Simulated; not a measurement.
# CaPb: a line through a two-coordinate scan

One line of a two-coordinate grid on CaPb (P4/mmm, No. 123; 2 atoms in the cell): equal normal strain along x, y and z is varied, at amplitude of mode 6 (172 cm⁻¹) = −0.226 Å.

Program: an electronic-structure code. Level of theory: DFT LDA, scalar-relativistic, plane waves, PAW. These are calculated values, not measurements.

## Step 1: Starting point

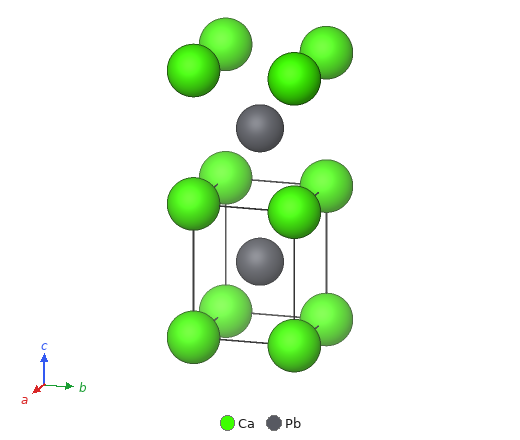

The starting structure, seen slightly off an axis (calcium green, lead dark grey). 1×1×2 cells are drawn. Atoms on the faces are drawn again on the opposite ones.

Structure file:

```
Ca Pb
1.0
     3.46840    0.00000    0.00000
     0.00000    3.46840    0.00000
     0.00000    0.00000    4.52724
Ca Pb
1 1
Direct
  0.00000 0.00000 0.00000
  0.50000 0.50000 0.50000
```

It goes back to an entry of the Materials Project, which need not be the stable form.

This cell was relaxed beforehand with the same method: volume 27.23 Å³/atom, gap on the mesh none (metal).

## Step 2: What is varied

The energy is mapped over a normal mode and a strain (zone-centre modes of the cell shown) (x along [1 0 0], y along [0 1 0], z along [0 0 1] of the conventional cell).

- amplitude of mode 6 (172 cm⁻¹), largest displacement in the unstrained cell: 7 values from −0.339 to 0.339 Å
- equal normal strain along x, y and z: 7 values from −2.50 to 2.50 %

Nothing else is relaxed (the pattern is fixed in fractional coordinates). Energies count from the relaxed high-symmetry cell. Points are written as (first, second).

The modes come from a phonon run on the reference cell, made beforehand.

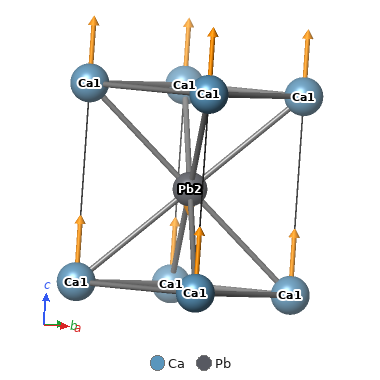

The reference structure; orange arrows give the pattern of the mode.

Displacement patterns for an amplitude of 1 (Å):

```
atom     x1     y1      z1
 Ca1  0.000  0.000   1.000
 Pb2  0.000  0.000  -0.193
```

## Step 3: Grid point (−0.226 Å, −2.50 %)

The input, input.yaml:

```yaml
crystal:
  lattice:
    - [3.3816920808, 0.0, 0.0]
    - [0.0, 3.3816920808, 0.0]
    - [0.0, 0.0, 4.4140575486]
  atoms:
    - { symbol: Ca, position: [0.0, 0.0, -0.049920056] }
    - { symbol: Pb, position: [0.5, 0.5, 0.5096558687] }
basis:
  ecutwfc: 420
kpoints:
  mp_grid: { grid: [14, 14, 10] }
hamiltonian:
  xc: lda
scf:
  occupations: { method: gaussian, width: 0.15 }
output:
  forces: true
  stress: true
  eigenvalues: true
```

Command:

```bash
dft run input.yaml --threads 1 --pin off --max-ram 2048MiB --backend cpu --events-out ev --progress --plain --runs-dir out
```

Output:

```text
Warning: RAYON_NUM_THREADS=1 ignored (pool sized by the plan → 1); use --threads N
Engine: dft, aarch64-unknown-linux-gnu
Pseudopotentials: kind: paw
Pseudopotential: Ca, paw, valence charge 10, recommended cutoff 420 eV (normal), Ca.paw
Pseudopotential: Pb, paw, valence charge 14, recommended cutoff 420 eV (normal), Pb.paw
Functional definition: SPW92
  exchange = slater_x
  correlation = pw_c
Crystal: 2 atoms, lattice volume = 50.478 Å³
Basis set: ecut = 420 eV, 1007 PW (Γ)
Bands: 16, of which v1, the nominal top of the filled ones, is band 12 counted from 1 (11 counted from 0)
Symmetry: 8 space group operations
Space group: P4mm (ITA 99), of the structure as read, at distance tolerance 3.7e-5 Å
k-points: 216 of 1960 (time reversal used)
Non-local potential: Ca, projectors of the file, l = 0: 3, l = 1: 2, l = 2: 2
Non-local potential: Pb, projectors of the file, l = 0: 2, l = 1: 2, l = 2: 2, l = 3: 2
PAW form: soft (Blöchl's): semilocal exchange-correlation on the pseudo side does not see the compensation charge
PAW frozen core: Ca, regenerated for the run's functional, and the local potential with it (the file was generated under x = pbe(κ = 0.804, μ = 0.2195149727645171), c = pbe(β = 0.06672455060314922))
PAW frozen core: Pb, regenerated for the run's functional, and the local potential with it (the file was generated under x = pbe(κ = 0.804, μ = 0.2195149727645171), c = pbe(β = 0.06672455060314922))
PAW one-centre angular grid: Ca, 110 points (default); XC on 64 Gauss nodes
PAW one-centre angular grid: Pb, 590 points (default); XC on 64 Gauss nodes
Initial density: superposition of atomic densities (neutral atoms: chi_scale 0, normalization atom), corrected by the library's trained network
Initial wavefunctions: pseudopotential atomic-orbital guess
Functional: x = slater, c = lda
SCF iter   1: F=—  HF=-13376.024835 eV  |F-HF|=—  |Δ(HF+E_count)|=         —  Δρ=5.93e-3  dr2=1.17e-2  ethr=1.77e-3  ⟨swp⟩=7.4  Hψ=22059  notcnv=0
preconditioner: auto → Kerker (q_TF=auto, 2.410 Å⁻¹)  [metal: Δε(μ)=0.017 eV  Ē_g=17.240 eV  σ=0.150 eV  W_gap=0.06  n_scr=14 (ndim 8)  ℏωp=24.5 eV  f_vac=0.000  D(μ)=0.78/eV (n_scr^D=2)]
SCF iter   2: F=—  HF=-13376.022727 eV  |F-HF|=—  |Δ(HF+E_count)|=   2.11e-3  Δρ=3.09e-3  dr2=2.95e-3  ethr=4.87e-5  ⟨swp⟩=1.3  Hψ=5404  notcnv=0
SCF iter   3: F=—  HF=-13376.021928 eV  |F-HF|=—  |Δ(HF+E_count)|=   8.00e-4  Δρ=4.01e-4  dr2=9.84e-5  ethr=1.23e-5  ⟨swp⟩=2.7  Hψ=5768  notcnv=0
SCF iter   4: F=—  HF=-13376.021916 eV  |F-HF|=—  |Δ(HF+E_count)|=   1.15e-5  Δρ=1.12e-4  dr2=8.99e-6  ethr=4.10e-7  ⟨swp⟩=2.0  Hψ=4083  notcnv=0
SCF iter   5: F=—  HF=-13376.021914 eV  |F-HF|=—  |Δ(HF+E_count)|=   1.95e-6  Δρ=2.85e-5  dr2=9.41e-7  ethr=3.74e-8  ⟨swp⟩=2.0  Hψ=3869  notcnv=0
SCF iter   6: F=—  HF=-13376.021914 eV  |F-HF|=—  |Δ(HF+E_count)|=   1.08e-7  Δρ=1.14e-5  dr2=1.24e-7  ethr=4.17e-10  ⟨swp⟩=7.2  Hψ=18511  notcnv=0
SCF iter   7: F=-13376.021914 eV  HF=-13376.021914 eV  |F-HF|=3.58e-9  |Δ(HF+E_count)|=   3.61e-8  Δρ=3.29e-6  dr2=6.51e-9  ethr=4.17e-10  ⟨swp⟩=4.1  Hψ=10519  notcnv=0
SCF 1 converged in 7 iterations: F = -13376.021914 eV  dr2 = 6.51e-9
SCF converged after 7 iterations
Free energy (F): -13376.021914 eV
Harris-Foulkes:  -13376.021914 eV  (|F-HF|=3.58e-9)
Internal energy: -13376.013101 eV  (E = F + TS)
E sigma→0 (E₀):  -13376.017508 eV
Entropy (-TS):   -0.008813 eV (-4.406 meV/atom)
Fermi energy:    11.135835 eV
--- Per-component energies (eV) ---
  E_band       = -137.352209
  E_kinetic    = 575.045776
  E_local      = -1647.061710  (includes V_loc(G=0)·N_el)
  E_nonlocal   = 420.873921
  E_hartree    = 614.110272
  E_xc         = -356.484236
  E_vxc        = -306.490365  (∫ρ·V_xc dr)
  E_paw        = -10921.922864  (= ΣΔE_a)
  E_vpaw       = -407.938874  (= ΣTr[D̂ρ^β])
  E_aug_tail   = 0.000040  (compensation charges beyond the density's cutoff)
  E_ewald      = -2060.779753
  E_core_change = 0.205452  (= ΣΔE_core)
  E_smearing   = -0.008813  (= −TS)
  E_closure    = -0.000000  (closes the sum)
  Σ components = -13376.021914   (vs F -13376.021914, Δ=0.00e0)
--- Forces (eV/Å), atoms counted from 1 ---
  atom   1  Ca     0.00000000     0.00000000     1.23815089
  atom   2  Pb     0.00000000     0.00000000    -1.23821957
  max |Σ_I F_I| component: 6.87e-5 eV/Å
--- Stress (GPa, compression-positive) ---
        6.010173       0.000000      -0.000000
        0.000000       6.010173       0.000000
       -0.000000       0.000000       4.039534
  P = ⅓ Tr σ = 5.3533 GPa (53.533 kbar)
--- Band table (eV; the first three rows and the last of 216) ---
  k-point 0: bands = ["-29.6085", "-10.9068", "-10.7773", "-10.7773", "-5.7434", "-5.5311", "-5.3895", "-5.3895", "-5.3676", "0.4387", "10.1895", "11.4895", "12.1747", "14.6345", "14.6345", "15.7404"]
  k-point 1: bands = ["-29.6083", "-10.9120", "-10.7777", "-10.7777", "-5.7431", "-5.5279", "-5.3886", "-5.3886", "-5.3675", "0.4991", "9.4766", "12.1098", "12.1772", "14.3499", "14.3499", "16.0443"]
  k-point 2: bands = ["-29.6079", "-10.9254", "-10.7786", "-10.7786", "-5.7423", "-5.5195", "-5.3863", "-5.3863", "-5.3673", "0.6668", "8.4184", "12.1836", "12.9075", "13.9150", "13.9150", "16.0353"]
  k-point 215: bands = ["-29.5415", "-11.0855", "-11.0855", "-10.8595", "-5.5980", "-5.4854", "-5.4854", "-5.2836", "-5.1856", "4.8055", "8.5882", "8.5882", "9.2005", "14.9339", "15.1760", "15.1760"]
```

It took 16 s on 1 thread of Arm Neoverse V2, shared host; peak memory 0.45 GiB.

On the map this point reads 210 meV.

## Step 4: Point (−0.226 Å, −1.67 %)

Edit input.yaml of step 3 so:

```diff
@@ -2,5 +2,5 @@
   lattice:
-    - [3.3816920808, 0.0, 0.0]
-    - [0.0, 3.3816920808, 0.0]
-    - [0.0, 0.0, 4.4140575486]
+    - [3.4104798186, 0.0, 0.0]
+    - [0.0, 3.4104798186, 0.0]
+    - [0.0, 0.0, 4.4516336283]
   atoms:
```

Command:

```bash
dft run input.yaml --threads 1 --pin off --max-ram 2048MiB --backend cpu --events-out ev --progress --plain --runs-dir out
```

Output:

```text
[... 32 lines left out ...]
SCF 1 converged in 7 iterations: F = -13376.058926 eV  dr2 = 8.95e-9
SCF converged after 7 iterations
Free energy (F): -13376.058926 eV
Harris-Foulkes:  -13376.058926 eV  (|F-HF|=5.19e-9)
Internal energy: -13376.049505 eV  (E = F + TS)
E sigma→0 (E₀):  -13376.054215 eV
Entropy (-TS):   -0.009422 eV (-4.711 meV/atom)
Fermi energy:    10.772978 eV
--- Per-component energies (eV) ---
  E_band       = -145.616815
  E_kinetic    = 574.107208
  E_local      = -1672.964544  (includes V_loc(G=0)·N_el)
  E_nonlocal   = 420.808315
  E_hartree    = 623.104026
  E_xc         = -356.111616
  E_vxc        = -306.004175  (∫ρ·V_xc dr)
  E_paw        = -10921.813603  (= ΣΔE_a)
  E_vpaw       = -407.769972  (= ΣTr[D̂ρ^β])
  E_aug_tail   = 0.000042  (compensation charges beyond the density's cutoff)
  E_ewald      = -2043.384785
  E_core_change = 0.205452  (= ΣΔE_core)
  E_smearing   = -0.009422  (= −TS)
  E_closure    = -0.000000  (closes the sum)
  Σ components = -13376.058926   (vs F -13376.058926, Δ=0.00e0)
--- Forces (eV/Å), atoms counted from 1 ---
  atom   1  Ca     0.00000000     0.00000000     1.14608662
  atom   2  Pb     0.00000000     0.00000000    -1.14615466
  max |Σ_I F_I| component: 6.80e-5 eV/Å
--- Stress (GPa, compression-positive) ---
        4.456145       0.000000      -0.000000
        0.000000       4.456145       0.000000
       -0.000000       0.000000       2.493657
  P = ⅓ Tr σ = 3.8020 GPa (38.020 kbar)
--- Band table (eV; the first three rows and the last of 216) ---
  k-point 0: bands = ["-30.0124", "-11.3014", "-11.1862", "-11.1862", "-6.0459", "-5.8438", "-5.7160", "-5.7160", "-5.6984", "0.2130", "9.8520", "11.1174", "11.8419", "14.2114", "14.2114", "15.3034"]
  k-point 1: bands = ["-30.0123", "-11.3059", "-11.1865", "-11.1865", "-6.0456", "-5.8409", "-5.7152", "-5.7152", "-5.6983", "0.2705", "9.1406", "11.7448", "11.8450", "13.9396", "13.9396", "15.6065"]
  k-point 2: bands = ["-30.0119", "-11.3177", "-11.1872", "-11.1872", "-6.0450", "-5.8332", "-5.7133", "-5.7133", "-5.6981", "0.4298", "8.0971", "11.8534", "12.5454", "13.5211", "13.5211", "15.5983"]
  k-point 215: bands = ["-29.9523", "-11.4691", "-11.4691", "-11.2569", "-5.9139", "-5.8069", "-5.8069", "-5.6149", "-5.5275", "4.4106", "8.3165", "8.3165", "8.9186", "14.5160", "14.7081", "14.7081"]
```

Run time: 16 s. Hardware: 1 thread of Arm Neoverse V2, shared host; peak memory 0.45 GiB.

That is 173 meV from the zero.

## Step 5: Changing settings: ecutwfc 300 eV

Edit input.yaml of step 4 so:

```diff
@@ -9,3 +9,3 @@
 basis:
-  ecutwfc: 420
+  ecutwfc: "300 eV"
 kpoints:
@@ -18,3 +18,3 @@
   forces: true
+  eigenvalues: true
   stress: true
-  eigenvalues: true
```

Command:

```bash
dft run input.yaml --threads 1 --pin off --max-ram 2048MiB --backend cpu --events-out ev --progress --plain --runs-dir out
```

Output:

```text
Warning: basis.ecutwfc = 300 eV is below the records' recommended 420 eV, and the density's cutoff is lower with it unless basis.ecutrho_ratio is high enough to keep the records' density cutoff: compare with a run at a higher cutoff
Warning: RAYON_NUM_THREADS=1 ignored (pool sized by the plan → 1); use --threads N
[... 7 set-up lines as earlier in the session ...]
Crystal: 2 atoms, lattice volume = 51.779 Å³
Basis set: ecut = 300 eV, 617 PW (Γ)
Bands: 16, of which v1, the nominal top of the filled ones, is band 12 counted from 1 (11 counted from 0)
[... 2 set-up lines as earlier in the session ...]
k-points: 216 of 1960 (time reversal used)
[... 10 set-up lines as earlier in the session ...]
SCF iter   1: F=—  HF=-13375.990049 eV  |F-HF|=—  |Δ(HF+E_count)|=         —  Δρ=7.13e-3  dr2=1.60e-2  ethr=1.77e-3  ⟨swp⟩=7.3  Hψ=21653  notcnv=0
preconditioner: auto → Kerker (q_TF=auto, 2.400 Å⁻¹)  [metal: Δε(μ)=0.013 eV  Ē_g=17.190 eV  σ=0.150 eV  W_gap=0.05  n_scr=14 (ndim 8)  ℏωp=24.2 eV  f_vac=0.000  D(μ)=0.84/eV (n_scr^D=2)]
SCF iter   2: F=—  HF=-13375.986241 eV  |F-HF|=—  |Δ(HF+E_count)|=   3.81e-3  Δρ=3.52e-3  dr2=3.63e-3  ethr=6.67e-5  ⟨swp⟩=1.7  Hψ=6301  notcnv=0
SCF iter   3: F=—  HF=-13375.985073 eV  |F-HF|=—  |Δ(HF+E_count)|=   1.17e-3  Δρ=4.50e-4  dr2=1.08e-4  ethr=1.51e-5  ⟨swp⟩=2.3  Hψ=5675  notcnv=0
SCF iter   4: F=—  HF=-13375.985064 eV  |F-HF|=—  |Δ(HF+E_count)|=   9.13e-6  Δρ=1.24e-4  dr2=1.02e-5  ethr=4.50e-7  ⟨swp⟩=2.0  Hψ=4080  notcnv=0
SCF iter   5: F=—  HF=-13375.985064 eV  |F-HF|=—  |Δ(HF+E_count)|=   4.43e-7  Δρ=3.21e-5  dr2=1.30e-6  ethr=4.25e-8  ⟨swp⟩=1.8  Hψ=3720  notcnv=0
SCF iter   6: F=—  HF=-13375.985064 eV  |F-HF|=—  |Δ(HF+E_count)|=   1.53e-7  Δρ=1.33e-5  dr2=2.03e-7  ethr=5.43e-9  ⟨swp⟩=2.5  Hψ=4768  notcnv=0
SCF iter   7: F=-13375.985064 eV  HF=-13375.985064 eV  |F-HF|=8.35e-9  |Δ(HF+E_count)|=   5.88e-8  Δρ=3.82e-6  dr2=1.28e-8  ethr=4.17e-10  ⟨swp⟩=5.1  Hψ=14831  notcnv=0
SCF 1 converged in 7 iterations: F = -13375.985064 eV  dr2 = 1.28e-8
SCF converged after 7 iterations
Free energy (F): -13375.985064 eV
Harris-Foulkes:  -13375.985064 eV  (|F-HF|=8.35e-9)
Internal energy: -13375.975647 eV  (E = F + TS)
E sigma→0 (E₀):  -13375.980355 eV
Entropy (-TS):   -0.009417 eV (-4.709 meV/atom)
Fermi energy:    10.778900 eV
--- Per-component energies (eV) ---
  E_band       = -145.950196
  E_kinetic    = 575.003416
  E_local      = -1672.625126  (includes V_loc(G=0)·N_el)
  E_nonlocal   = 419.742833
  E_hartree    = 622.660818
  E_xc         = -356.318388
  E_vxc        = -306.261240  (∫ρ·V_xc dr)
  E_paw        = -10921.260111  (= ΣΔE_a)
  E_vpaw       = -407.130493  (= ΣTr[D̂ρ^β])
  E_aug_tail   = 0.000244  (compensation charges beyond the density's cutoff)
  E_ewald      = -2043.384785
  E_core_change = 0.205452  (= ΣΔE_core)
  E_smearing   = -0.009417  (= −TS)
  E_closure    = -0.000000  (closes the sum)
  Σ components = -13375.985064   (vs F -13375.985064, Δ=0.00e0)
--- Forces (eV/Å), atoms counted from 1 ---
  atom   1  Ca     0.00000000     0.00000000     1.15352894
  atom   2  Pb    -0.00000000     0.00000000    -1.15360395
  max |Σ_I F_I| component: 7.50e-5 eV/Å
--- Stress (GPa, compression-positive) ---
        4.564483       0.000000      -0.000000
        0.000000       4.564483       0.000000
       -0.000000       0.000000       2.514657
  P = ⅓ Tr σ = 3.8812 GPa (38.812 kbar)
--- Band table (eV; the first three rows and the last of 216) ---
  k-point 0: bands = ["-30.0349", "-11.3120", "-11.1970", "-11.1970", "-6.0712", "-5.8691", "-5.7410", "-5.7410", "-5.7239", "0.2121", "9.8559", "11.1194", "11.8483", "14.2227", "14.2227", "15.3118"]
  k-point 1: bands = ["-30.0348", "-11.3162", "-11.1975", "-11.1975", "-6.0710", "-5.8654", "-5.7404", "-5.7404", "-5.7244", "0.2696", "9.1438", "11.7495", "11.8513", "13.9488", "13.9488", "15.6186"]
  k-point 2: bands = ["-30.0342", "-11.3271", "-11.1979", "-11.1979", "-6.0702", "-5.8570", "-5.7374", "-5.7374", "-5.7238", "0.4291", "8.1002", "11.8602", "12.5557", "13.5330", "13.5330", "15.6129"]
  k-point 215: bands = ["-29.9747", "-11.4791", "-11.4791", "-11.2670", "-5.9388", "-5.8312", "-5.8312", "-5.6401", "-5.5525", "4.4080", "8.3222", "8.3222", "8.9240", "14.5188", "14.7114", "14.7114"]
```

It took 9.3 s on 1 thread of Arm Neoverse V2, shared host; peak memory 0.38 GiB.

```
    run     ending   energy change  pressure (GPa)  gap (eV)  force (eV/Å)  cycles   time
 step 4  converged               0             3.8      0.00          1.15       7   16 s
variant  converged  +36.9 meV/atom             3.9      0.00          1.15       7  9.3 s
```

Changing the cutoff moves the energy by +36.9 meV/atom. The lower cutoff gives the higher energy: the smaller basis describes the state less well. The log warns that the cutoff is under what these potentials recommend, so the shift is basis error. Cost: 9.3 s against 16 s. These settings are too coarse to quote as the system's properties.

## Step 6: Grid point (−0.226 Å, −0.83 %)

Edit input.yaml of step 4 so:

```diff
@@ -2,5 +2,5 @@
   lattice:
-    - [3.4104798186, 0.0, 0.0]
-    - [0.0, 3.4104798186, 0.0]
-    - [0.0, 0.0, 4.4516336283]
+    - [3.4396143965, 0.0, 0.0]
+    - [0.0, 3.4396143965, 0.0]
+    - [0.0, 0.0, 4.4896624318]
   atoms:
```

Command:

```bash
dft run input.yaml --threads 1 --pin off --max-ram 2048MiB --backend cpu --events-out ev --progress --plain --runs-dir out
```

Output:

```text
Warning: RAYON_NUM_THREADS=1 ignored (pool sized by the plan → 1); use --threads N
[... 7 set-up lines as earlier in the session ...]
Crystal: 2 atoms, lattice volume = 53.117 Å³
Basis set: ecut = 420 eV, 1035 PW (Γ)
Bands: 16, of which v1, the nominal top of the filled ones, is band 12 counted from 1 (11 counted from 0)
[... 1 set-up line as earlier in the session ...]
Space group: P4mm (ITA 99), of the structure as read, at distance tolerance 3.8e-5 Å
k-points: 216 of 1960 (time reversal used)
[... 10 set-up lines as earlier in the session ...]
SCF iter   1: F=—  HF=-13376.087024 eV  |F-HF|=—  |Δ(HF+E_count)|=         —  Δρ=5.66e-3  dr2=1.06e-2  ethr=1.77e-3  ⟨swp⟩=7.3  Hψ=21928  notcnv=0
preconditioner: auto → Kerker (q_TF=auto, 2.390 Å⁻¹)  [metal: Δε(μ)=0.020 eV  Ē_g=17.128 eV  σ=0.150 eV  W_gap=0.08  n_scr=14 (ndim 8)  ℏωp=23.9 eV  f_vac=0.000  D(μ)=0.89/eV (n_scr^D=2)]
SCF iter   2: F=—  HF=-13376.085369 eV  |F-HF|=—  |Δ(HF+E_count)|=   1.66e-3  Δρ=2.92e-3  dr2=2.59e-3  ethr=4.41e-5  ⟨swp⟩=1.4  Hψ=5563  notcnv=0  defer=1
SCF iter   3: F=—  HF=-13376.084711 eV  |F-HF|=—  |Δ(HF+E_count)|=   6.57e-4  Δρ=3.92e-4  dr2=8.12e-5  ethr=1.08e-5  ⟨swp⟩=2.3  Hψ=5598  notcnv=0  defer=1
SCF iter   4: F=—  HF=-13376.084709 eV  |F-HF|=—  |Δ(HF+E_count)|=   2.53e-6  Δρ=1.03e-4  dr2=7.38e-6  ethr=3.38e-7  ⟨swp⟩=2.0  Hψ=4080  notcnv=0  defer=1
SCF iter   5: F=—  HF=-13376.084708 eV  |F-HF|=—  |Δ(HF+E_count)|=   9.83e-7  Δρ=3.05e-5  dr2=1.24e-6  ethr=3.07e-8  ⟨swp⟩=1.6  Hψ=3713  notcnv=0  defer=1
SCF iter   6: F=—  HF=-13376.084708 eV  |F-HF|=—  |Δ(HF+E_count)|=   1.79e-7  Δρ=1.15e-5  dr2=1.67e-7  ethr=5.19e-9  ⟨swp⟩=2.2  Hψ=4324  notcnv=0  defer=1
SCF iter   7: F=-13376.084708 eV  HF=-13376.084708 eV  |F-HF|=5.76e-9  |Δ(HF+E_count)|=   4.68e-8  Δρ=3.40e-6  dr2=9.33e-9  ethr=4.17e-10  ⟨swp⟩=5.4  Hψ=15062  notcnv=0
SCF 1 converged in 7 iterations: F = -13376.084708 eV  dr2 = 9.33e-9
SCF converged after 7 iterations
Free energy (F): -13376.084708 eV
Harris-Foulkes:  -13376.084708 eV  (|F-HF|=5.76e-9)
Internal energy: -13376.074728 eV  (E = F + TS)
E sigma→0 (E₀):  -13376.079718 eV
Entropy (-TS):   -0.009980 eV (-4.990 meV/atom)
Fermi energy:    10.419586 eV
--- Per-component energies (eV) ---
  E_band       = -153.745150
  E_kinetic    = 573.200291
  E_local      = -1698.834490  (includes V_loc(G=0)·N_el)
  E_nonlocal   = 420.746801
  E_hartree    = 632.135955
  E_xc         = -355.748969
  E_vxc        = -305.530376  (∫ρ·V_xc dr)
  E_paw        = -10921.703114  (= ΣΔE_a)
  E_vpaw       = -407.597908  (= ΣTr[D̂ρ^β])
  E_aug_tail   = 0.000041  (compensation charges beyond the density's cutoff)
  E_ewald      = -2026.076696
  E_core_change = 0.205452  (= ΣΔE_core)
  E_smearing   = -0.009980  (= −TS)
  E_closure    = -0.000000  (closes the sum)
  Σ components = -13376.084708   (vs F -13376.084708, Δ=0.00e0)
--- Forces (eV/Å), atoms counted from 1 ---
  atom   1  Ca     0.00000000     0.00000000     1.05849408
  atom   2  Pb     0.00000000     0.00000000    -1.05855789
  max |Σ_I F_I| component: 6.38e-5 eV/Å
--- Stress (GPa, compression-positive) ---
        3.052471       0.000000      -0.000000
        0.000000       3.052471       0.000000
       -0.000000       0.000000       1.099257
  P = ⅓ Tr σ = 2.4014 GPa (24.014 kbar)
--- Band table (eV; the first three rows and the last of 216) ---
  k-point 0: bands = ["-30.4106", "-11.6908", "-11.5887", "-11.5887", "-6.3445", "-6.1521", "-6.0370", "-6.0370", "-6.0235", "-0.0077", "9.5220", "10.7523", "11.5149", "13.7961", "13.7961", "14.8749"]
  k-point 1: bands = ["-30.4105", "-11.6947", "-11.5889", "-11.5889", "-6.3443", "-6.1495", "-6.0364", "-6.0364", "-6.0235", "0.0470", "8.8123", "11.3866", "11.5187", "13.5367", "13.5367", "15.1762"]
  k-point 2: bands = ["-30.4102", "-11.7050", "-11.5895", "-11.5895", "-6.3437", "-6.1424", "-6.0348", "-6.0348", "-6.0233", "0.1982", "7.7836", "11.5288", "12.1900", "13.1341", "13.1341", "15.1688"]
  k-point 215: bands = ["-30.3567", "-11.8482", "-11.8482", "-11.6491", "-6.2248", "-6.1231", "-6.1231", "-5.9407", "-5.8632", "4.0240", "8.0505", "8.0505", "8.6423", "14.1074", "14.2517", "14.2517"]
```

Run time: 14 s. Hardware: 1 thread of Arm Neoverse V2, shared host; peak memory 0.45 GiB.

Energy on the map's scale: 147 meV.

(Part 1 of 2 ends here.)
